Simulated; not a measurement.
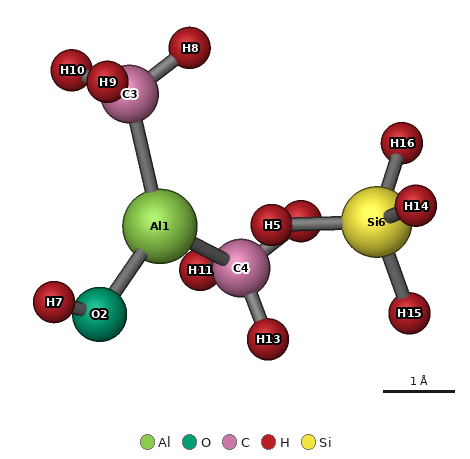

*The input geometry (ball-and-stick view, seen at a tilt; atoms are numbered from 1 in the order of the input). Sticks mark near contacts.*

Bond lengths as drawn: Al–C 1.95 to 1.96 Å, Al–O 1.71 Å, C–H 1.09 to 1.10 Å, H–O 0.96 Å and H–Si 1.48 to 1.50 Å.

Single-point calculation of C₂H₁₁AlOSi

System: C₂H₁₁AlOSi.
Method: RKS PBE0-D4/def2-TZVPP.

The geometry is the reactant side of a reaction. The reaction was set up to form Al1–Si6 and O2–H5 and to break Al1–O2 and H5–Si6 (atoms counted from 1 in the order of the input); sticks are drawn by distance alone. The geometry comes from this level: PBE0-D4/def2-TZVP.

## Input
```yaml
crystal:
  periodic: [false, false, false]
  atoms:
    - {symbol: Al, position_ang: [-0.111590, 0.285388, 1.030259]}
    - {symbol: O, position_ang: [1.161549, 1.045973, 1.880344]}
    - {symbol: C, position_ang: [-1.672621, 1.315561, 0.456421]}
    - {symbol: C, position_ang: [-0.022819, -1.663560, 0.984092]}
    - {symbol: H, position_ang: [0.906295, 0.648326, -0.944407]}
    - {symbol: Si, position_ang: [1.103447, -0.289050, -2.094668]}
    - {symbol: H, position_ang: [1.186903, 1.989007, 2.030626]}
    - {symbol: H, position_ang: [-2.164533, 0.855970, -0.406299]}
    - {symbol: H, position_ang: [-1.422788, 2.345951, 0.187725]}
    - {symbol: H, position_ang: [-2.419648, 1.365822, 1.256478]}
    - {symbol: H, position_ang: [-0.534624, -2.073602, 1.862470]}
    - {symbol: H, position_ang: [-0.512891, -2.099437, 0.108650]}
    - {symbol: H, position_ang: [1.007040, -2.028122, 1.019514]}
    - {symbol: H, position_ang: [1.621972, 0.520443, -3.224130]}
    - {symbol: H, position_ang: [2.079206, -1.329987, -1.701490]}
    - {symbol: H, position_ang: [-0.204798, -0.888681, -2.445583]}
basis:
  gaussian: {orbitals: def2-TZVPP}
hamiltonian: {xc: pbe0, dispersion: d4}
output: {orbitals: {seedname: orbitals}}
```

Hardware: 8 threads of Arm Neoverse V2, 23 GiB of memory available, shared host.

Launched with:
```bash
dft run in.yaml --threads 8 --pin off --events-out ev --progress --plain --max-ram 19148MiB
```

## Log
```
Functional definition: PBE0
  name "PBE0"
  cite "Adamo & Barone, J. Chem. Phys. 110, 6158 (1999) doi:10.1063/1.478522"
  cite "Perdew, Burke & Ernzerhof, Phys. Rev. Lett. 77, 3865 (1996) doi:10.1103/PhysRevLett.77.3865"
  parent pbe
  parameter a = 0.25
  parameter kappa = 0.804
  parameter beta = 0.06672455060314922
  exchange = (1 - a)*pbe_x(kappa = kappa, mu = beta*pi^2/3) + a*exact_x
  correlation = pbe_c(beta = beta)
1751 factors; their error is unknown
mean field evaluation 1: about -18751.9962 eV, gradient 8.8e1 eV
mean field evaluation 2: about -18737.7105 eV, gradient 1.2e2 eV
mean field evaluation 4: about -18767.2871 eV, gradient 5.6e0 eV
mean field evaluation 8: about -18767.3547 eV, gradient 3.1e-2 eV
mean field evaluation 16: about -18767.3780 eV, gradient 3.5e-5 eV
mean field -18767.37803521 eV, -689.6884218082 hartree, gradient 3.5e-5 eV, S^2 0.000000; 0 other end points of the search recorded, 0 dependent functions left out
reference -18767.37807802 eV, -689.6884233815 hartree; 29, 29 occupied and 302, 302 virtual orbitals, 1751 factors
Total energy: -18767.64923734 eV, -689.6983883026 hartree
```

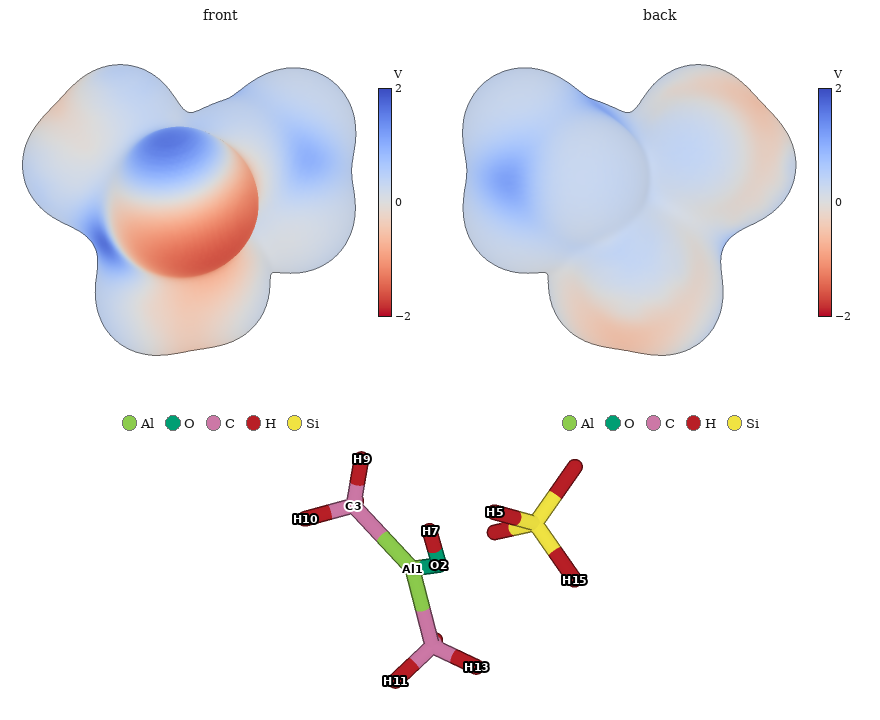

*The electrostatic potential painted on the density surface at 0.001 e/bohr³, seen at a tilt and from behind; the colour scale runs from red (negative) to blue (positive). The bare structure is drawn below in the same view.*

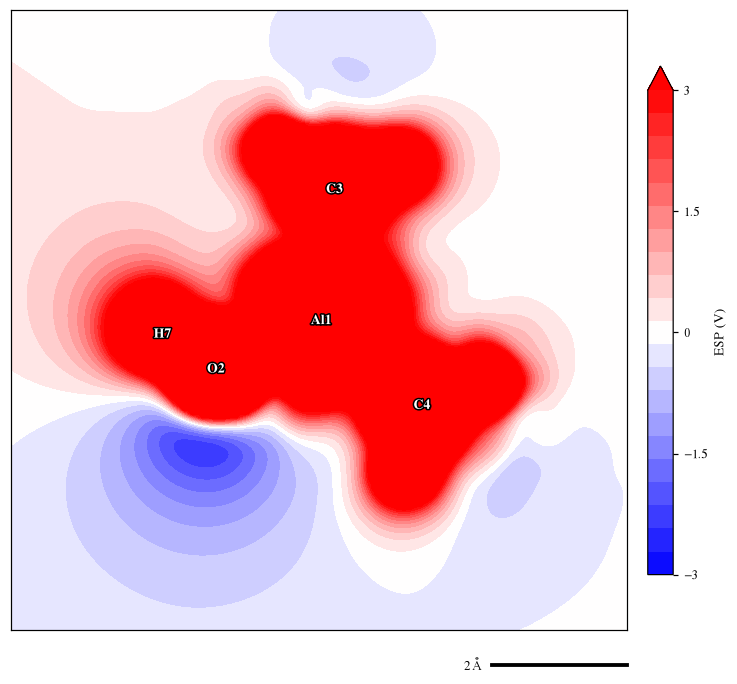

*Electrostatic potential on the plane of atoms Al1, O2 and H7.*

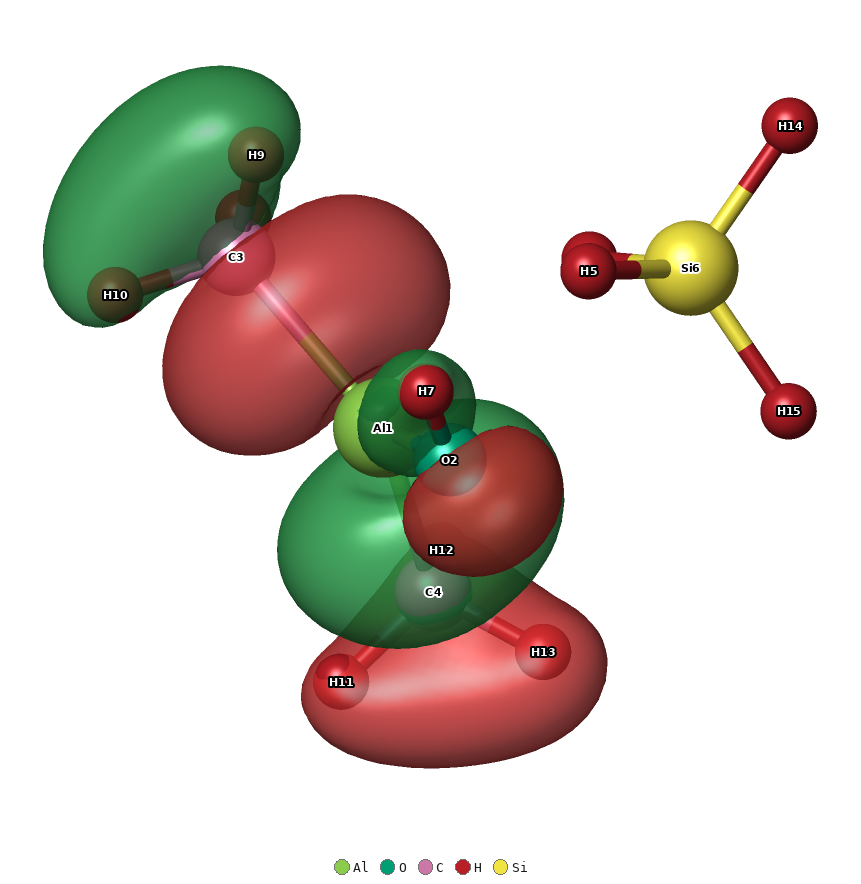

*One frontier orbital at ±0.08 Å⁻³ᐟ² (green and red are the two phases), seen at a tilt.*

The HOMO, at −7.49 eV. Its weight (Hirshfeld) is mainly on C3 (30 %), C4 (25 %) and Al1 (20 %).

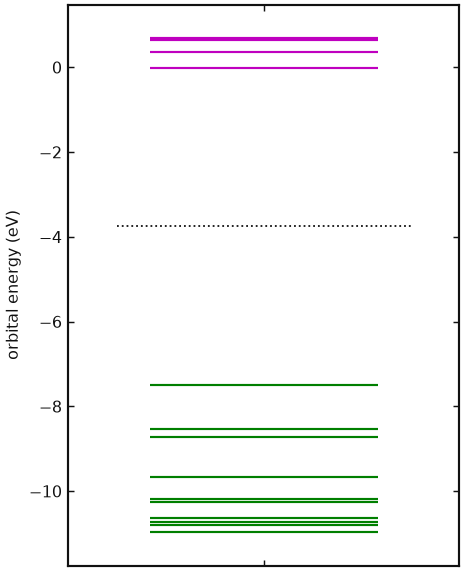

*Orbital energies near the frontier; the dotted line parts filled from empty levels, and levels within 0.02 eV of each other stand side by side.*

Highest filled −7.49 eV, lowest empty −0.01 eV, 7.48 eV apart.

## Key numbers

| quantity | value |
| --- | --- |
| outcome | converged |
| total energy | −18767.6492 eV |
| mean-field energy | −18767.3781 eV |
| dispersion energy | −0.2712 eV |
| SCF solution under orbital rotations | stable |
| HOMO | −7.49 eV |
| LUMO | −0.01 eV |
| wall time | 2.6 s (CPU time 18 s) |
| peak memory | 1.1 GiB |
